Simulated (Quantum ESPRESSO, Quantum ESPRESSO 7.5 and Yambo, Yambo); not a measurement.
## Converging GW for AlN (F-43m) in Yambo

Wanted: a converged G0W0 gap of AlN (F-43m), or an estimate of the limit.

Method: PBE and many-body steps on it, plane waves, in Quantum ESPRESSO 7.5 and Yambo 5.3.0.

## Step 1: The starting structure

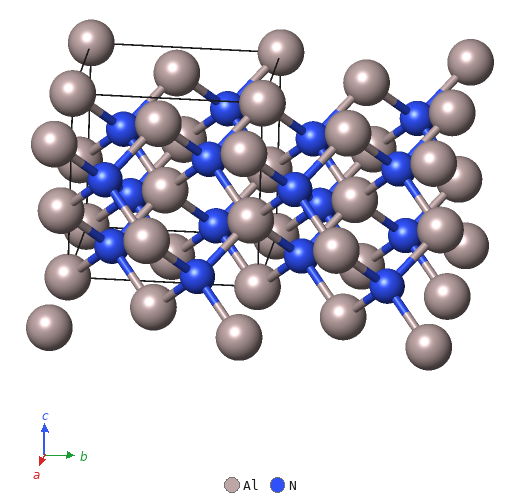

The starting structure, seen slightly off an axis (aluminium light grey, nitrogen blue). 2×2×1 cells are drawn. This picture shows the conventional cell, with its axes. Bonds to atoms that aren't drawn are left out. Some periodic images of atoms are drawn too.

The cell and positions are those that the Materials Project relaxed with its own functionals (PBE, PBE+U or r2SCAN), kept fixed. This is not the form that AlN usually takes at ambient conditions.

## Step 2: Empty states on the mesh, 8×8×8 mesh, 249 bands

This step: Quantum ESPRESSO 7.5; DFT, PBE, plane waves, norm-conserving pseudopotentials.

The sums over transitions need many empty states on a uniform mesh; this step solves for them.

Contents of pw.in:

```
&control
  calculation = 'nscf'
  prefix = 'x'
  outdir = 'o'
  pseudo_dir = 'pseudo'
/
&system
  ibrav = 0
  nat = 2
  ntyp = 2
  ecutwfc = 72.0
  nbnd = 249
  force_symmorphic = .true.
/
&electrons
  conv_thr = 1e-9
  electron_maxstep = 80
  diago_full_acc = .true.
  diago_thr_init = 5e-6
/
ATOMIC_SPECIES
  Al 26.982 Al.upf
  N 14.007 N.upf
CELL_PARAMETERS angstrom
  -0.0000000000 2.1839935596 2.1839935596
  2.1839935596 -0.0000000000 2.1839935596
  2.1839935596 2.1839935596 -0.0000000000
ATOMIC_POSITIONS crystal
  Al 0.0000000000 0.0000000000 0.0000000000
  N 0.7500000000 0.7500000000 0.7500000000
K_POINTS automatic
  8 8 8 0 0 0
```

Started as:

```
$ OMP_NUM_THREADS=1 mpirun -n 8 pw.x -nk 4 -in pw.in > pw.out
```

Output:

```text
Program PWSCF v.7.5 starts

     This program is part of the open-source Quantum ESPRESSO suite
     for quantum simulation of materials; please cite
         "P. Giannozzi et al., J. Phys.:Condens. Matter 21 395502 (2009);
         "P. Giannozzi et al., J. Phys.:Condens. Matter 29 465901 (2017);
         "P. Giannozzi et al., J. Chem. Phys. 152 154105 (2020);
     in publications or presentations arising from this work. More details at

     Atomic positions and unit cell read from directory:
     o/x.save/

     Message from routine setup:
[...]
285.9482

          k = 0.1768 0.1768-0.1768 (  1447 PWs)   bands (ev):

[...]
129.2001 130.1590 130.4135 130.4135 132.3428 132.3428 135.9443 135.9443
     [... 20 further rows ...]
   284.1821 287.2011 287.9854 287.9854 288.6762 288.6762 288.9102 289.3768
   289.3768

          k = 0.2652 0.2652-0.2652 (  1441 PWs)   bands (ev):

     [... further k-points ...]

     highest occupied, lowest unoccupied level (ev):     6.9565   10.2814

     XML data file, pseudopotentials, collected wavefunctions

=------------------------------------------------------------------------------=
   JOB DONE.
=------------------------------------------------------------------------------=
```

Elapsed: 25 s, on 8 MPI ranks of Arm Neoverse V1, shared host; peak memory 0.53 GiB; 3.3 min of CPU time.

This step gave:

| Quantity | Value |
| --- | --- |
| gap | 3.325 eV |
| k of the valence top | 0, 0, 0 |
| k of the conduction bottom | 0, -0.5, -0.5 |
| least direct gap | 4.192 eV |
| k points computed | 29 |
| lowest point of the top converged band, above the valence top | 272.3941 eV |

On this mesh the gap is 3.325 eV.

The density comes from a self-consistent run that is not shown.

## Step 3: Conversion and set-up

This step: Yambo 5.3.0; conversion and set-up on PBE, plane waves, norm-conserving pseudopotentials.

The states are converted to the many-body program's format and the q mesh is built.

Started as:

```
$ (cd o/x.save; p2y > p2y.log; mv SAVE ../..); yambo > setup.log
```

Output:

```text
 Yambo, version 5.3.0

 [02] CORE Variables Setup
 =========================

  [02.01] Unit cells
  ==================

  Cell kind             :  FCC
  Atoms in the cell     :  Al  N
  number of Al atoms    :  1
  number of N  atoms    :  1

  List of atomic masses
  Mass of Al    :  26.98200
  Mass of N     :  14.00700

  List of atomic coordinates    : [cc]
  Al1       :  0.000000  0.000000  0.000000  order 1
  N1       :  6.190725  6.190725  6.190725  order 2

  Alat factors          :  4.127150  4.127150  4.127150 [a.u.]
  Direct lattice volume :  140.5985 [a.u.]
[...]
Q [ 1]         [rlu]:  0.000000  0.000000  0.000000
 Q [ 2]         [rlu]: -0.26489E-17 -0.26489E-17  0.12500
 Q [ 3]         [rlu]: -0.52978E-17 -0.52978E-17  0.25000
[...]
Q [ 8]         [rlu]: -0.23529E-16  0.12500      0.37500
 Q [ 9]         [rlu]: -0.52269E-17  0.12500      0.50000
 Q [10]         [rlu]:  0.10596E-16  0.12500     -0.37500
     [... 17 further rows ...]
 Q [28]         [rlu]:  0.125000 -0.500000 -0.375000
 Q [29]         [rlu]:  0.250000 -0.500000 -0.250000

  [03.01] X indexes
  =================

   [03.01.01] Sigma indexes
   ========================

 [06] Game Over & Game summary
```

## Step 4: 34 bands, 122.5 eV

G0W0 replaces the xc potential by the self-energy, built once from these orbitals. Only a window of levels is corrected, while the sums run over the empty bands that the input names.

This step: G0W0 on PBE, plane waves, norm-conserving pseudopotentials.

Contents of gw1.in:

```
HF_and_locXC
gw0
dyson
ppa
em1d
rim_cut
RandQpts= 1000000
RandGvec= 1 RL
EXXRLvcs= 72 Ry
VXCRLvcs= 288 Ry
Chimod= "HARTREE"
% BndsRnXp
 1 | 34 |
%
NGsBlkXp= 9 Ry
% LongDrXp
 1 | 1 | 1 |
%
% GbndRnge
 1 | 34 |
%
DysSolver= "n"
ExtendOut
PPAPntXp= 27.21138 eV
% QPkrange
 1 | 1 | 3 | 6 |
 21 | 21 | 3 | 6 |
%
```

Started as:

```
$ OMP_NUM_THREADS=1 mpirun -n 8 yambo -F gw1.in -J gw1 -C gw1 > gw1.log
```

Output:

```text
 Yambo, version 5.3.0

 [02] CORE Variables Setup
 =========================

  [... cell, symmetries and grids as in the set-up ...]

  [02.05] Energies & Occupations
  ==============================

  [X] === General ===
  [X] Electronic Temperature                        :  0.000000  0.000000 [eV K]
  [X] Bosonic    Temperature                        :  0.000000  0.000000 [eV K]
  [X] Finite Temperature mode                       : no
  [X] El. density                                   :  0.38398E+24 [cm-3]
  [X] Fermi Level                                   :  6.956541 [eV]

  [X] === Gaps and Widths ===
  [X] Conduction Band Min                           :  3.324859 [eV]
  [X] Valence Band Max                              :  0.000000 [eV]
  [X] Filled Bands                                  :   4
  [X] Empty Bands                                   :    5  249
  [X] Direct Gap                                    :  4.192097 [eV]
  [X] Direct Gap localized at k                     :  1
  [X] Indirect Gap                                  :  3.324859 [eV]
  [X] Indirect Gap between kpts                     :   1  21
  [X] Last valence band width                       :  2.697200 [eV]
  [X] 1st conduction band width                     :  4.629348 [eV]

 [03] Transferred momenta grid and indexing
 ==========================================

 IBZ Q-points                                      :  29
 BZ  Q-points                                      :   512

 K/Q-points units:
 rlu = crystal or reduced units; cc = cartesian coordinates; iku = interal k-units

 Q [ 1]         [rlu]:  0.000000  0.000000  0.000000
 Q [ 2]         [rlu]: -0.26489E-17 -0.26489E-17  0.12500
 Q [ 3]         [rlu]: -0.52978E-17 -0.52978E-17  0.25000
 Q [ 4]         [rlu]: -0.12300E-16 -0.12300E-16  0.37500
 Q [ 5]         [rlu]:  0.10596E-16  0.10596E-16 -0.50000
 Q [ 6]         [rlu]:  0.99725E-17  0.12500      0.12500
 Q [ 7]         [rlu]: -0.26489E-17  0.12500      0.25000
 Q [ 8]         [rlu]: -0.23529E-16  0.12500      0.37500
 Q [ 9]         [rlu]: -0.52269E-17  0.12500      0.50000
 Q [10]         [rlu]:  0.10596E-16  0.12500     -0.37500
     [... 17 further rows ...]
 Q [28]         [rlu]:  0.125000 -0.500000 -0.375000
 Q [29]         [rlu]:  0.250000 -0.500000 -0.250000

 [04] Coloumb potential Random Integration (RIM)
 ===============================================

  [04.01] RIM initialization
  ==========================

  * Diagonal components only detected *

  8 x (sBL volume)        :  0.027566 [a.u.]
  sBZ random points       :  1000000
  Points outside the sBZ  :   7999624
  RL volume               :  1.764245 [a.u.]
  Integrated volume       :  1.764328 [a.u.]

  [04.02] RIM integrals
  =====================

  Gamma point sphere radius             :  0.054795 [a.u.]
  Points outside the sphere             :   799635
  [Int_sBZ(q=0) 1/q^2]*(Vol_sBZ)^(-1/3) =:  7.763403
                                 should be <:  7.795600

  Summary of Coulomb integrals for non-metallic bands |Q|[au] RIM/Bare

  Q [1] 0.100000E-4 0.995870 * Q [2] 0.164805 1.064252
  Q [6] 0.190300 1.063621 * Q [12] 0.269125 1.026387
  Q [7] 0.315577 1.018937 * Q [3] 0.329610 1.016307
  Q [13] 0.380601 1.013309 * Q [11] 0.414750 1.010912
  Q [22] 0.425525 1.010147 * Q [8] 0.466139 1.008295
  Q [14] 0.494415 1.007596 * Q [4] 0.494415 1.007214
[...]
Q [27] 0.686138 1.004075 * Q [24] 0.712039 1.003773
  Q [26] 0.730862 1.003399 * Q [21] 0.761202 1.003144
  Q [28] 0.784629 1.002917 * Q [20] 0.807376 1.002976
  Q [29] 0.851049 1.002443

 [WARNING] [Xp] User bands 1-34 break level degeneracy

 [05] Dipoles
 ============

  [05.01] Setup: observables and procedures
  =========================================

 [06] Dynamic Dielectric Matrix (PPA)
 ====================================

 [SLK-Inversion]  Pools        :  2
 [SLK-Inversion]  BLACS grid   :  2  2

 [WR./gw1//ndb.pp]---------------------------------------------------------------
  Brillouin Zone Q/K grids (IBZ/BZ)                :    29   512    29   512
  RL vectors                                       :  1989 [WF]
  Coulomb cutoff potential                         : none
  Electronic Temperature                           :  0.000000 [K]
  Bosonic    Temperature                           :  0.000000 [K]
  PPA    diel. fun.  energies                      : Perdew, Burke & Ernzerhof(X)+Perdew, Burke & Ernzerhof(C)
  wavefunctions                                    : Perdew, Burke & Ernzerhof(X)+Perdew, Burke & Ernzerhof(C)
  Global Gauge                                     : length
  X matrix size                                    :   65
  X band range                                     :    1   34
  X e/h energy range                               : -1.000000 -1.000000 [eV]
  X Time ordering                                  : R
  X Hxc Kernel                                     : HARTREE
  X Drude frequency                                :  0.000000  0.000000
  X poles                                          :  100.0000 [o/o]
  RL vectors in the sum                            :  1989
  [r,Vnl] included                                 : yes
  Field direction                                  :  0.577350E-5  0.577350E-5  0.577350E-5
  BZ energy Double Grid                            : no
  BZ energy DbGd points                            : 0
  BZ Q point size factor                           : -1.000000
  X Optical Averaged directions                    : none

 [07] Local Exchange-Correlation + Non-Local Fock
 ================================================

 [VXC] Plane waves :  11575
 [EXS] Plane waves :  1471

 QP @ state[ 1 ] K range:  1  1
 QP @ state[ 1 ] b range:   3   6
 QP @ state[ 2 ] K range:  21  21
 QP @ state[ 2 ] b range:   3   6

 [xc] Functional : Perdew, Burke & Ernzerhof(X)+Perdew, Burke & Ernzerhof(C)
 [xc] LIBXC used to calculate xc functional
  PP Number of Atomic Species                      :  2
  NLCC RL compoments                               :  11575
  PP Number of Atomic Species                      :  2
  NLCC RL compoments                               :  11575

 [xc] E_xc :  -3.456156 [Ha]
      E_xc :  -6.912312 [Ry]

  Local XC kind (lXC) : Perdew, Burke & Ernzerhof(X)+Perdew, Burke & Ernzerhof(C)
  Non-Local XC kind (nlXC) : Hartree-Fock

  Corrections @ K [1] :  [eV]
 <3|nlXC|3> = -20.92742 -0.51721E-17 <3|lXC|3> = -16.95876 -0.18882E-15
 <4|nlXC|4> = -20.92742 -0.13274E-16 <4|lXC|4> = -16.95876  0.94408E-16
 <5|nlXC|5> = -8.154641 -0.18947E-17 <5|lXC|5> = -12.53244 -0.18882E-15
 <6|nlXC|6> = -4.110659  0.39808E-18 <6|lXC|6> = -9.892516  0.70806E-16

  Corrections @ K [21] :  [eV]
 <3|nlXC|3> = -20.09014 -0.16364E-16 <3|lXC|3> = -15.43142 -0.59002E-16
 <4|nlXC|4> = -20.09014  0.56423E-17 <4|lXC|4> = -15.43142  0.12958E-21
 <5|nlXC|5> = -5.083334  0.14180E-18 <5|lXC|5> = -9.207278  0.23602E-16
 <6|nlXC|6> = -4.415724  0.61861E-18 <6|lXC|6> = -9.461530 -0.18882E-15

 [08] Dyson equation: Newton solver
 ==================================

  [08.01] G0W0 (W PPA)
  ====================

  [  GW  ] Bands range     :    1   34
  [GW/PPA] G damping       :  0.100000 [eV]

  QP @ state[ 1 ] K range:  1  1
  QP @ state[ 1 ] b range:   3   6
  QP @ state[ 2 ] K range:  21  21
  QP @ state[ 2 ] b range:   3   6

   Sc/G bands                                       :    1   34
   Sc/G damping                                     :  0.100000 ev
   Sc bands terminator                              : no
   Sx RL components                                 :  1471

   QP @ state[ 1 ] K range                          :  1  1
   QP @ state[ 1 ] b range                          :   3   6
   QP @ state[ 2 ] K range                          :  21  21
   QP @ state[ 2 ] b range                          :   3   6
   GF energies kind                                 : Perdew, Burke & Ernzerhof(X)+Perdew, Burke & Ernzerhof(C)
   GF WF`s kind                                     : Perdew, Burke & Ernzerhof(X)+Perdew, Burke & Ernzerhof(C)
   Xs energies kind                                 : Perdew, Burke & Ernzerhof(X)+Perdew, Burke & Ernzerhof(C)
   Xs WF`s kind                                     : Perdew, Burke & Ernzerhof(X)+Perdew, Burke & Ernzerhof(C)

 [11] Game Over & Game summary
```

This step gave:

```yaml
g0w0_gap_on_the_points_computed: 4.302 eV
starting_gap_on_the_mesh: 3.325 eV
k_of_the_valence_top: 0, 0, 0
k_of_the_conduction_bottom: 0, -0.5, -0.5
least_direct_g0w0_gap_on_the_computed_points: 5.451 eV
z_at_the_valence_top: 0.7949
z_at_the_conduction_bottom: 0.8401
```

The gap on the mesh goes from 3.32 eV to 4.30 eV, a correction of +0.98 eV.

(Continued in part 2 of 2.)

[Paths, hosts, dates, memory and timing lines, banners, echoed tables and standing remarks are left out of the program output.]

[Logs are printed without paths, hosts, clocks, repeated set-up lines and the standing remarks that a program may print on its own settings, such as how far it seeks lower states.]

[Runs of the session that timed out or met a known fault of the program may be left out.]

[Hosts, paths, dates, database ids (printed as entryN), source tags and the programs' standing remarks are cut or masked in the printed files.]
